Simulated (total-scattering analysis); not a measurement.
# Bhatia–Thornton structure factors of amorphous ZnSe

300 atoms of amorphous ZnSe at 300 K were simulated by classical molecular dynamics, Stillinger-Weber II-VI potential (Zhou et al., Phys. Rev. B 88, 085309 (2013)). The density is 4.93 g/cm³. All curves are averages over 8.0 ps. How it was made: 300 atoms placed at random at 5.1 g/cm³, melted at 2600 K for 8 ps, cooled at 200 K/ps. So fast a quench leaves no time for crystals.

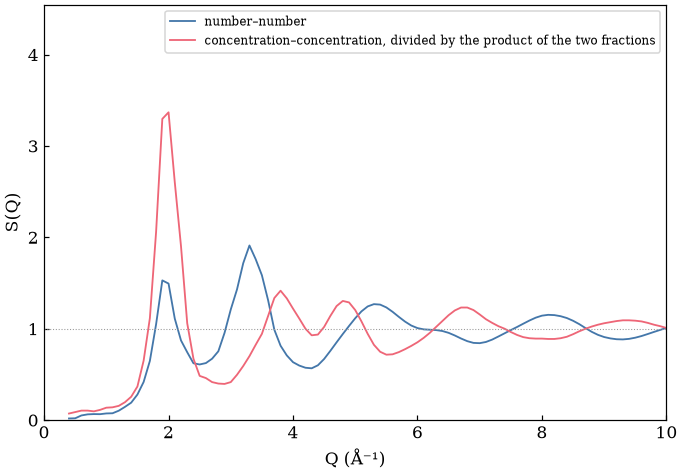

The number–number function only asks where atoms sit, not which kind they are. It is highest at 3.31 Å⁻¹. The concentration function asks how Zn and Se are spread over those places. Its peak of 3.4 at 1.96 Å⁻¹ means that they alternate, in waves of 2π/1.96 = 3.2 Å (like atoms, both kinds taken together, are mostly 4.0 Å apart). In a random mix it would be 1 at every Q.

The run (LAMMPS, dynamics of 33700 steps in all, ZnSe, 300 atoms) took 12 s on 1 thread of AMD EPYC 9R45 (Zen 5), shared host.
